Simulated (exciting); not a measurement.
# The Ti K edge of TiO₂ from the Bethe–Salpeter equation

Rutile (TiO₂) (space group P4₂/mnm, No. 136); a = 4.592 Å and c = 2.957 Å. The absorbing Ti atom has six O at 1.95 to 1.98 Å as nearest neighbours. The all-electron program exciting solved the Bethe–Salpeter equation for the Ti K edge on PBE bands, with 33 empty bands on 3 × 3 × 5 k-points and a Lorentzian half width of 0.47 eV. One curve leaves out the interaction between the excited electron and the core hole.

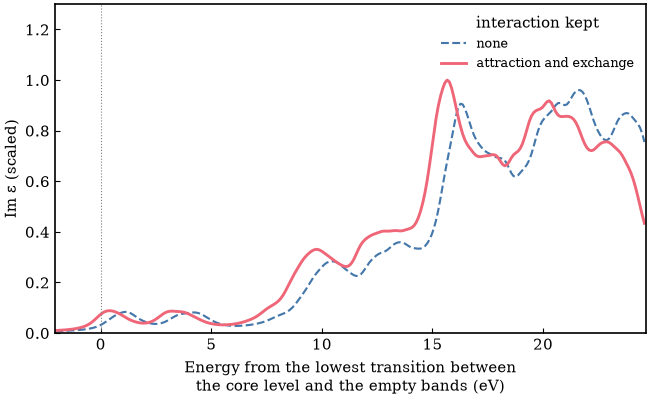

The first bright line lies 0.2 eV above the plot's zero. On 45 k-points such energies aren't converged. Leaving out the exchange part of the interaction changes the curve by at most 1 % of its height. Small wiggles at higher energy come partly from the coarse mesh. The computed onset is no measured edge energy, so only energy differences are shown. Quadrupole transitions into the 3d states, which add to the pre-edge, are left out.

Wall times in the study that this comes from, which may hold more runs than are used here (exciting, PBE, LAPW, TiO2, 6 atoms), on shared hosts:

| run | k-mesh | empty bands | hardware | runs | wall time |
| --- | --- | --- | --- | --- | --- |
| SCF | 4×4×5 | – | 4 MPI ranks of Arm Neoverse V2 | 2 | 74 to 81 s each |
| core-level BSE | 3×3×5 | 33 | 4 MPI ranks of Arm Neoverse V2 | 1 | 12 min |
| independent-particle core spectrum, from stored matrix elements | 3×3×5 | 33 | 4 threads of Arm Neoverse V2 | 1 | 1.5 s |
| core-level BSE without exchange, from stored matrix elements | 3×3×5 | 33 | 4 threads of Arm Neoverse V2 | 1 | 12 s |

Each time is that of one step. Some steps read the files of earlier runs, which need not all be listed here.
